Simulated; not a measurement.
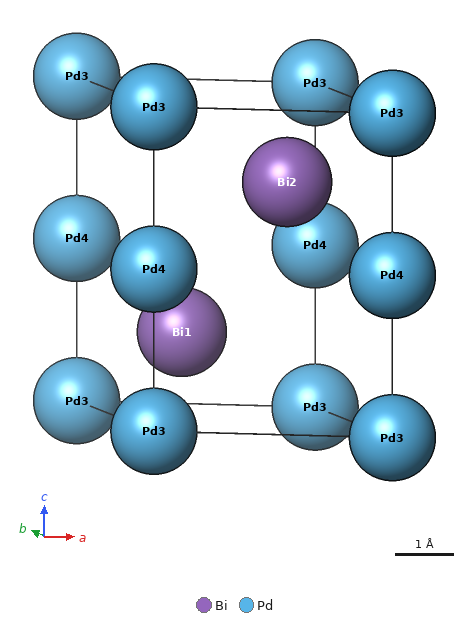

**Figure 1.** The structure as given in the input (spheres-only view of the cell of the calculation, seen slightly off an axis; atoms are numbered from 1 in the order of the input).

Geometry relaxation of BiPd

BiPd (4 atoms in the cell), computed with DFT with r2SCAN, PAW plane waves, no spin polarisation.

The structure derives from an entry of the Crystallography Open Database. Figures and captions count atoms from 1; the log counts them from 0 in places.

## Input
```yaml
crystal:
  lattice:
    - [4.26645463, 0.0, 0.0]
    - [-2.13322731, 3.69486065, 0.0]
    - [0.0, 0.0, 5.73903707]
  atoms:
    - { symbol: Bi, position: [0.33333, 0.66667, 0.25] }
    - { symbol: Bi, position: [0.66666, 0.33333, 0.75] }
    - { symbol: Pd, position: [0.0, 0.0, 0.0] }
    - { symbol: Pd, position: [0.0, 0.0, 0.5] }
  symmetry: { tolerance: 0.0003 }
kpoints:
  mp_grid: { grid: [9, 9, 6], shift: [0, 0, 0] }
magnetization:
  spin_polarized: false
scf:
  occupations: { method: gaussian, width: 0.1364 }
  lower_state_search: "off"
hamiltonian:
  pseudopotentials: { kind: paw }
  xc: r2scan
basis:
  ecutwfc: 500
  fft_grid_basis: typed
relax:
  max_steps: 40
  cell: { p_target: 0.0 }
output:
  forces: true
  stress: true
  eigenvalues: true
  bader: true
  populations: true
  elf: true
  write_potential: true
  volumetric_format: npy
  dos:
    e_range: [-12, 8]
    de: 0.05
    projected: { site_lists: { Bi: [Bi], Pd: [Pd] } }
checkpoint:
  read: saved_state
```

Machine: 2 threads of Arm Neoverse N1, 98 GiB of memory available, shared host.

Command:
```bash
dft run input.yaml --threads 2 --pin off --max-ram 2560MiB --backend cpu --events-out ev --progress --plain --runs-dir out
```

## Log
```
Warning: the atoms were moved onto the symmetric positions of the space group found under crystal.symmetry.tolerance 3.0e-4 (fractional; no operation is sought that the atoms, as they stand in a round, miss by more than twice it, and no atom is moved by as much as it), and the run uses the moved positions. Before a round's move an operation carried an atom to 3.20e-5 Å from where it should land, the largest such distance. Atom 0 (counting from 0) moved farthest, by 2.46e-5 Å; the longest move in fractions of the cell, of whichever atom, is 0.02 of the tolerance, in 1 round. To run the atoms as typed, lower crystal.symmetry.tolerance until the operations that they miss are no longer found, or set crystal.symmetry.detect: false (a key that needs symmetry detection or time reversal refuses this as the deck is read). The positions used, in the order of the run's atom list: position: [0.33333333333333337, 0.6666666666666666, 0.25]; position: [0.6666666666666667, 0.3333333333333333, 0.75]; position: [2.7755575615628914e-17, 0.0, 0.0]; position: [2.7755575615628914e-17, 0.0, 0.5]; The lattice was moved too: crystal.lattice misses the space group found at crystal.symmetry.tolerance 3.0e-4 in a digit that the deck types, which is why this is a warning: making the lattice exact moves one of its numbers by a whole unit of that number's last typed decimal, or more. The operation that it misses by the most changes a squared length by the fraction 1.20e-6. The run uses the lattice that is a stretch of the typed one, with no rotation, onto the one that keeps every operation to a double's rounding (on a very oblique basis the stretch itself rounds by more); the deck's lattice vector that moved farthest moved by 1.48e-6 Å. To run the lattice as typed, set crystal.symmetry.tolerance under 2.70e-9, the least fraction by which an operation that the lattice misses changes a squared length (the same key also sets how far an atom may lie from its image, so lowering it can lose operations that the atoms keep only within it), or set crystal.symmetry.detect: false, as for the atoms. crystal.lattice made exact, in Å and degrees: [[4.2664561058959105, -2.8867513036018436e-9, 0.0], [-2.1332280504479555, 3.6948593732804658, 0.0], [0.0, 0.0, 5.73903707]]. Pasted over the deck's crystal.lattice, beside positions in fractional coordinates, it runs the same cell (given as lengths and angles, that cell in the form's own orientation, a rigid turn of the misfit's size from the one run here, for which a checkpoint.post_process_only pass over this run's state can be refused: where this run relaxes nothing, give such a pass this deck's own crystal.lattice, as typed; behind a relaxation, as crystal.lattice, the state's own cell, identity.cell in its checkpoint.json), and a matrix so pasted ends this notice, except on a very skew basis of the lattice, where the rounding of the pasted numbers themselves can read as a misfit: the cell is then moved again, and that move is told again. The lattice as run is in this notice's lattice.as_run_ang field (Run.prep()["deck_notices"] in Python, the deck_notice line of an events file, deck_notices of dft run --dry-run=json, or deck_notices in record.json in the deck's checkpoint.write directory).
Engine: dft, aarch64-unknown-linux-gnu
Pseudopotentials: kind: paw
Pseudopotential: Bi, paw, valence charge 15, recommended cutoff 500 eV (meta_gga), Bi.paw
Pseudopotential: Pd, paw, valence charge 18, recommended cutoff 500 eV (meta_gga), Pd.paw
Functional definition: r2SCAN
  parameter k0 = 0.174
  parameter k1 = 0.065
  parameter a1 = 4.9479
  exchange = r2scan_x(k0 = k0, k1 = k1, a1 = a1)
  correlation = r2scan_c
Crystal: 4 atoms, lattice volume = 90.470 Å³
Basis set: ecut = 500 eV, 2259 PW (Γ), exchange–correlation on 128×128×180 points (64 copies of the dense FFT grid, shifted against one another)
Bands: 40, of which v1, the nominal top of the filled ones, is band 33 counted from 1 (32 counted from 0)
Symmetry: 24 space group operations
Space group: P63/mmc (ITA 194), of the structure as read, at distance tolerance 1.3e-3 Å
k-points: 48 of 486
Non-local potential: Bi, projectors of the file, l = 0: 2, l = 1: 2, l = 2: 2, l = 3: 2
Non-local potential: Pd, projectors of the file, l = 0: 2, l = 1: 2, l = 2: 2, l = 3: 1
PAW form: soft (Blöchl's): semilocal exchange-correlation on the pseudo side does not see the compensation charge
PAW frozen core: Bi, regenerated for the run's functional (the file was generated under x = pbe(κ = 0.804, μ = 0.2195149727645171), c = pbe(β = 0.06672455060314922))
PAW frozen core: Pd, regenerated for the run's functional (the file was generated under x = pbe(κ = 0.804, μ = 0.2195149727645171), c = pbe(β = 0.06672455060314922))
PAW one-centre angular grid: Bi, 590 points (default); XC on 160 Gauss nodes
PAW one-centre angular grid: Pd, 590 points (default); XC on 160 Gauss nodes
Initial density: read from a saved state, or passed on in memory by an earlier SCF of this step, an earlier step, the calling program or the single point that the run made first
Initial wavefunctions: pseudopotential atomic-orbital guess
Functional: x = r2scan, c = r2scan; τ floored in thin density (d = 2e-4 eV/Å³)
iter 1 solved again at ethr=2.16e-6 eV; its pass at ethr=3.10e-3 eV (dr2=1.43e-3 eV) is discarded
SCF iter   1: F=-38794.804876 eV  HF=-38794.808898 eV  |F-HF|=4.02e-3  |Δ(HF+E_count)|=         —  Δρ=2.53e-3  dr2=1.42e-3  dr2_τ=5.33e-3  ethr=2.16e-6  ⟨swp⟩=2.8  Hψ=12370  notcnv=0
preconditioner: auto → LDOS  [metal: Δε(μ)=0.061 eV  Ē_g=16.445 eV  σ=0.136 eV  W_gap=0.25  n_scr=22 (ndim 8)  ℏωp=27.6 eV  f_vac=0.016  D(μ)=2.07/eV (n_scr^D=20)  β→1.0]
SCF iter   2: F=-38794.805947 eV  HF=-38794.806257 eV  |F-HF|=3.10e-4  |Δ(HF+E_count)|=   2.64e-3  Δρ=7.10e-4  dr2=4.48e-4  dr2_τ=6.30e-5  ethr=2.15e-6  ⟨swp⟩=2.0  Hψ=4016  notcnv=0
SCF iter   3: F=-38794.806215 eV  HF=-38794.806244 eV  |F-HF|=2.90e-5  |Δ(HF+E_count)|=   1.31e-5  Δρ=2.53e-4  dr2=4.54e-5  dr2_τ=7.42e-6  ethr=6.78e-7  ⟨swp⟩=2.0  Hψ=3582  notcnv=0
SCF iter   4: F=-38794.806263 eV  HF=-38794.806263 eV  |F-HF|=6.16e-7  |Δ(HF+E_count)|=   1.90e-5  Δρ=3.25e-5  dr2=7.85e-7  dr2_τ=8.81e-8  ethr=6.88e-8  ⟨swp⟩=2.4  Hψ=2986  notcnv=0
SCF iter   5: F=-38794.806264 eV  HF=-38794.806264 eV  |F-HF|=2.38e-8  |Δ(HF+E_count)|=   8.05e-7  Δρ=9.94e-6  dr2=8.00e-8  dr2_τ=2.12e-9  ethr=1.52e-10  ⟨swp⟩=10.7  Hψ=14977  notcnv=0
SCF 1 converged in 5 iterations: F = -38794.806264 eV  dr2 = 8.00e-8
  greatest PAW one-centre occupation: 1.003 electrons in one spin orbital (limit 2), on the Pd atom at site 3 (counted from 0), in its partial waves of l = 0
relax step   1: F+E_penalty+E_count = -38794.80626362 eV  Δ(F+E_penalty+E_count) = +0.000e0 eV  max|allowed force component| = 4.626e-17 eV/Å  Δτ_max = 0.0000 Å  P = -0.017 GPa  Ω = 90.470 Å³  (5 SCF iters, dr2 threshold 1.00e-7 eV, accepted)
Initial density: handed on by an earlier stage of this run
Initial wavefunctions: pseudopotential atomic-orbital guess (no wavefunctions were taken with the density)
iter 1 solved again at ethr=2.95e-8 eV; its pass at ethr=3.10e-3 eV (dr2=1.95e-5 eV) is discarded
SCF iter   1: F=-38794.806258 eV  HF=-38794.806258 eV  |F-HF|=2.22e-8  |Δ(HF+E_count)|=         —  Δρ=9.84e-6  dr2=7.83e-8  dr2_τ=2.09e-9  ethr=2.95e-8  ⟨swp⟩=3.9  Hψ=14186  notcnv=0
preconditioner: auto → LDOS  [metal: Δε(μ)=0.054 eV  Ē_g=16.441 eV  σ=0.136 eV  W_gap=0.22  n_scr=22 (ndim 8)  ℏωp=27.6 eV  f_vac=0.016  D(μ)=2.08/eV (n_scr^D=20)  β→1.0]
SCF iter   2: F=-38794.806264 eV  HF=-38794.806264 eV  |F-HF|=2.57e-8  |Δ(HF+E_count)|=   5.93e-6  Δρ=6.81e-6  dr2=3.28e-8  dr2_τ=1.61e-9  ethr=1.19e-10  ⟨swp⟩=2.1  Hψ=3457  notcnv=0
SCF iter   3: F=-38794.806264 eV  HF=-38794.806264 eV  |F-HF|=3.71e-10  |Δ(HF+E_count)|=   9.37e-9  Δρ=1.41e-6  dr2=1.85e-9  dr2_τ=1.93e-10  ethr=4.97e-11  ⟨swp⟩=2.0  Hψ=3118  notcnv=0
SCF iter   4: F=-38794.806264 eV  HF=-38794.806264 eV  |F-HF|=2.11e-10  |Δ(HF+E_count)|=   1.16e-9  Δρ=5.54e-7  dr2=3.14e-10  dr2_τ=2.53e-11  ethr=2.80e-12  ⟨swp⟩=3.0  Hψ=3608  notcnv=0
SCF iter   5: F=-38794.806264 eV  HF=-38794.806264 eV  |F-HF|=2.18e-11  |Δ(HF+E_count)|=  3.64e-11  Δρ=4.87e-8  dr2=1.05e-12  dr2_τ=1.75e-13  ethr=1.00e-12  ⟨swp⟩=5.8  Hψ=11200  notcnv=0
SCF 2 converged in 5 iterations: F = -38794.806264 eV  dr2 = 1.05e-12
relax step   2: F+E_penalty+E_count = -38794.80626365 eV  Δ(F+E_penalty+E_count) = -3.236e-8 eV  max|allowed force component| = 4.626e-17 eV/Å  Δτ_max = 0.0000 Å  P = -0.017 GPa  Ω = 90.470 Å³  stress off target by 4.21e-2 GPa  SCF on the basis re-selected at this cell (its energy is not comparable with the rows above)  (5 SCF iters)
```

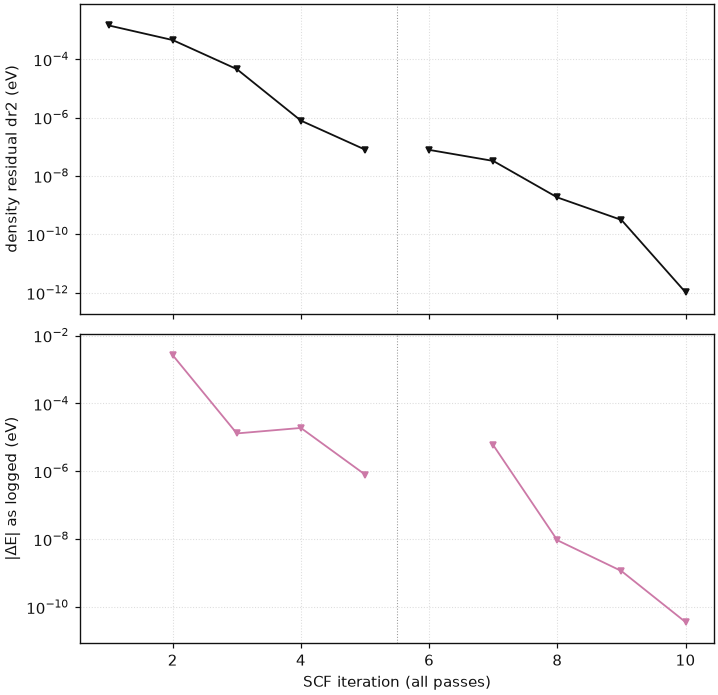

**Figure 2.** Convergence of the self-consistent field: density residual dr2 and size of the energy change against the SCF iteration. The dotted lines part the SCF passes of the relaxation: geometry steps, rejected trials and re-solves on a re-selected basis. The passes take 5 and 5 iterations.

```
basis re-selected at this cell: Δ(F+E_penalty+E_count) = -3.236e-8 eV, ΔP = -0.000 GPa vs the last step (what re-selecting the basis moved, of the pressure what is left beyond the Pulay correction that the steps carried, after the strain that the cell walked since its last selection, with what the two solves' SCF thresholds leave and, on support functions, any second-order correction that the steps lacked; it is no measure of the basis error at this ecutwfc). This SCF's stress stands 4.21e-2 GPa from its target on what of the cell is left free (relax.cell.stress_tol is 5.00e-2 GPa) and its largest allowed force component is 4.63e-17 eV/Å (relax.f_tol is 1.00e-2 eV/Å): within both
SCF converged after 5 iterations
Free energy (F): -38794.806264 eV
Harris-Foulkes:  -38794.806264 eV  (|F-HF|=2.18e-11)
Internal energy: -38794.786942 eV  (E = F + TS)
E sigma→0 (E₀):  -38794.796603 eV
Entropy (-TS):   -0.019322 eV (-4.830 meV/atom)
Fermi energy:    14.457542 eV
--- Per-component energies (eV) ---
  E_band       = -612.303594
  E_kinetic    = 1637.242704
  E_local      = -7541.538304  (includes V_loc(G=0)·N_el)
  E_nonlocal   = 1560.048803
  E_hartree    = 2873.591874
  E_xc         = -601.592177
  E_vxc        = -777.848286  (∫ρ·V_xc dr)
  E_paw        = -28925.977577  (= ΣΔE_a)
  E_vpaw       = -1293.615868  (= ΣTr[D̂ρ^β])
  E_aug_tail   = -0.000379  (compensation charges beyond the density's cutoff)
  E_vtau       = 56.223947  (kinetic-family band-sum trace: ∫τ·v_τ [+ j·A + Jᵃ·Aᵃ] dr)
  E_ewald      = -7797.408808
  E_core_change = 0.846921  (= ΣΔE_core)
  E_smearing   = -0.019322  (= −TS)
  E_closure    = 0.000000  (closes the sum)
  Σ components = -38794.806264   (vs F -38794.806264, Δ=0.00e0)
--- Forces (eV/Å), atoms counted from 1 ---
  atom   1  Bi     0.00000000    -0.00000000     0.00000000
  atom   2  Bi    -0.00000000     0.00000000    -0.00000000
  atom   3  Pd     0.00000000    -0.00000000     0.00000000
  atom   4  Pd     0.00000000     0.00000000     0.00000000
  max |Σ_I F_I| component: 2.78e-17 eV/Å
--- Stress (GPa, compression-positive) ---
       -0.004665      -0.000000      -0.000000
       -0.000000      -0.004665       0.000000
       -0.000000       0.000000      -0.042063
  P = ⅓ Tr σ = -0.0171 GPa (-0.171 kbar)
--- Band table (eV; the first three rows and the last of 48) ---
  k-point 0: bands = ["-72.3840", "-72.3728", "-37.3575", "-37.3238", "-37.3238", "-37.3094", "-37.3094", "-37.2081", "-9.1899", "-9.1899", "-9.1462", "-9.1458", "-9.1458", "-9.1377", "-9.1377", "-9.1333", "-9.1112", "-9.1112", "1.3341", "3.9954", "8.8146", "9.6957", "9.6957", "10.1882", "10.9879", "10.9879", "11.5155", "11.5155", "12.3495", "12.3495", "14.4298", "15.3638", "15.3638", "17.5614", "17.6539", "17.6539", "17.8158", "18.4145", "21.1362", "21.1362"]
  k-point 1: bands = ["-72.3832", "-72.3735", "-37.3476", "-37.3229", "-37.3229", "-37.3104", "-37.3104", "-37.2183", "-9.1867", "-9.1867", "-9.1484", "-9.1484", "-9.1452", "-9.1362", "-9.1362", "-9.1340", "-9.1134", "-9.1134", "1.4519", "3.6881", "9.2447", "9.7925", "9.7925", "10.3145", "11.0523", "11.0523", "11.3724", "11.3724", "12.1735", "12.1735", "14.1315", "15.6447", "15.6447", "16.3328", "17.5812", "17.5812", "18.1644", "19.3931", "21.1242", "21.1242"]
  k-point 2: bands = ["-72.3812", "-72.3756", "-37.3205", "-37.3203", "-37.3203", "-37.3130", "-37.3130", "-37.2458", "-9.1782", "-9.1782", "-9.1559", "-9.1559", "-9.1426", "-9.1361", "-9.1320", "-9.1320", "-9.1190", "-9.1190", "1.7976", "3.0265", "10.0721", "10.0721", "10.1687", "10.6235", "10.9825", "10.9825", "11.2352", "11.2352", "11.8359", "11.8359", "13.6097", "14.7955", "16.2596", "16.2596", "17.3384", "17.3384", "18.9997", "20.1864", "21.1730", "21.1730"]
  k-point 47: bands = ["-72.3783", "-72.3783", "-37.3178", "-37.3178", "-37.3174", "-37.3174", "-37.2830", "-37.2830", "-9.1717", "-9.1717", "-9.1555", "-9.1555", "-9.1301", "-9.1301", "-9.1286", "-9.1286", "-9.1087", "-9.1087", "3.2406", "3.2406", "9.5774", "9.5774", "10.4024", "10.4024", "10.7285", "10.7285", "11.5555", "11.5555", "11.6025", "11.6025", "12.3119", "12.3119", "12.8442", "12.8442", "18.5438", "18.5438", "21.0733", "21.0733", "21.9182", "21.9182"]
--- Relaxed structure (1 steps of the walk, 1 accepted, 1 SCFs on fresh bases) ---
  F+E_penalty+E_count = -38794.80626365 eV   max|allowed force component| = 4.626e-17 eV/Å   (the final SCF, on the basis selected at the relaxed cell)
  cell:  # Å, volume = 90.4699 Å³
    - [4.2664561058959105, -2.8867513036018436e-9, 0.0]
    - [-2.1332280504479555, 3.6948593732804658, 0.0]
    - [0.0, 0.0, 5.73903707]
  atoms:
    - { symbol: Bi, position: [0.33333333333333337, 0.6666666666666667, 0.25] }
    - { symbol: Bi, position: [0.6666666666666667, 0.33333333333333337, 0.75] }
    - { symbol: Pd, position: [2.775557561562891e-17, 0.0, 0.0] }
    - { symbol: Pd, position: [2.775557561562891e-17, 0.0, 0.5] }
--- Löwdin populations: 4 sites ---
  site symbol       q [e]
     0     Bi     15.4267
     1     Bi     15.4267
     2     Pd     17.3792
     3     Pd     17.3792
  spilling = 0.005881 (of n_electrons = 66.000000)
--- Bader charges: 4 sites ---
  site symbol  charge [e]  shift [e]
     0     Bi      0.4261     0.0000
     1     Bi      0.4262     0.0000
     2     Pd     -0.4261     0.0000
     3     Pd     -0.4262     0.0000
  estimated error of the sums over rays = 6.9e-4 e
```

## Trajectory as extended XYZ (Å, eV, eV/Å), 2 frames, from step=1 to step=2
```
4
Lattice="4.2665 0.0000 0.0000 -2.1332 3.6949 0.0000 0.0000 0.0000 5.7390" Properties=species:S:1:pos:R:3:forces:R:3 step=1 energy=-38794.80626 pressure_GPa=-0.02
Bi    0.0000    2.4632    1.4348    0.0000   0.0000   0.0000
Bi    2.1332    1.2316    4.3043    0.0000   0.0000   0.0000
Pd    0.0000    0.0000    0.0000    0.0000   0.0000   0.0000
Pd    0.0000    0.0000    2.8695    0.0000   0.0000   0.0000
4
Lattice="4.2665 0.0000 0.0000 -2.1332 3.6949 0.0000 0.0000 0.0000 5.7390" Properties=species:S:1:pos:R:3:forces:R:3 step=2 energy=-38794.80626 pressure_GPa=-0.02
Bi    0.0000    2.4632    1.4348    0.0000   0.0000   0.0000
Bi    2.1332    1.2316    4.3043    0.0000   0.0000   0.0000
Pd    0.0000    0.0000    0.0000    0.0000   0.0000   0.0000
Pd    0.0000    0.0000    2.8695    0.0000   0.0000   0.0000
```

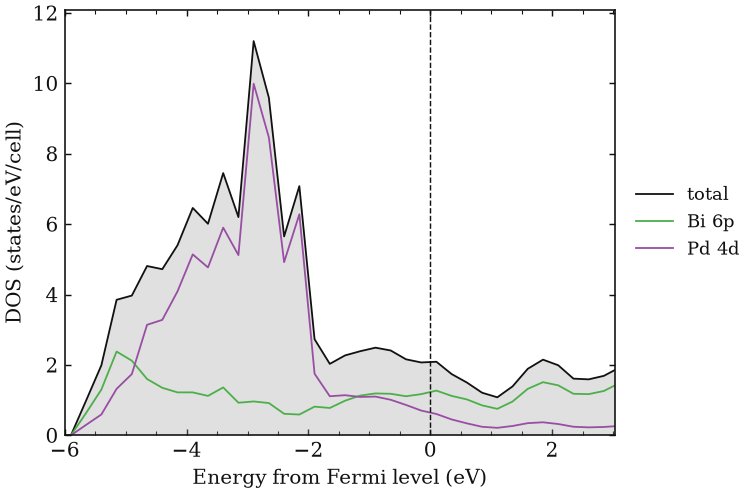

**Figure 3.** Density of states (projected on Löwdin-orthogonalised atomic shells), with energies from the Fermi level. There are states at the Fermi level: a metal at this level of theory.

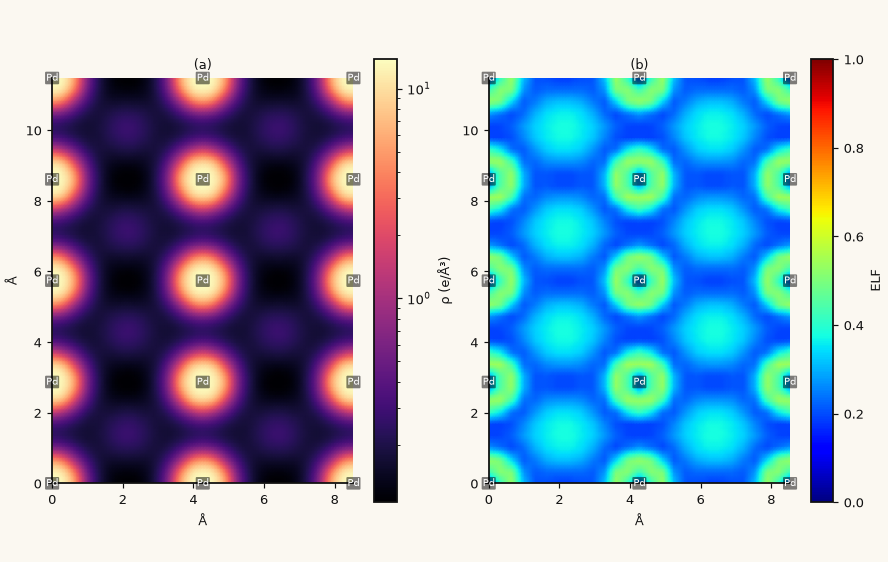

**Figure 4.** (a) valence pseudo-density; (b) electron localisation function on the plane of lattice vectors 2 and 3 of the input at fractional height 0.000 along vector 1, 2 × 2 cells, interpolated from points about 0.3 Å apart. The plane passes within 0.2 Å of Pd sites. The density in this plane falls to 0.11 e/Å³ at its lowest. The fields are smooth PAW fields, not the true ones close to the nuclei.

## Key numbers

```csv
quantity,value
outcome,converged
space group (tolerance 0.01 Å),P6₃/mmc (194)
electrons treated,66
free energy,−38794.8063 eV
Fermi energy,14.458 eV
pressure,−0.02 GPa
final volume,90.47 Å³
electronic character,metal
largest force (length of the vector) at the end,under 0.001 eV/Å
final cell,"a = 4.266 Å, b = 4.266 Å, c = 5.739 Å, α = 90.00°, β = 90.00°, γ = 120.00°"
wall time,63 s (CPU time 2.1 min)
peak memory,0.7 GiB
```

## Remarks

The program warns: the structure was made exactly symmetric. Spin–orbit coupling is left out, which matters for Bi.
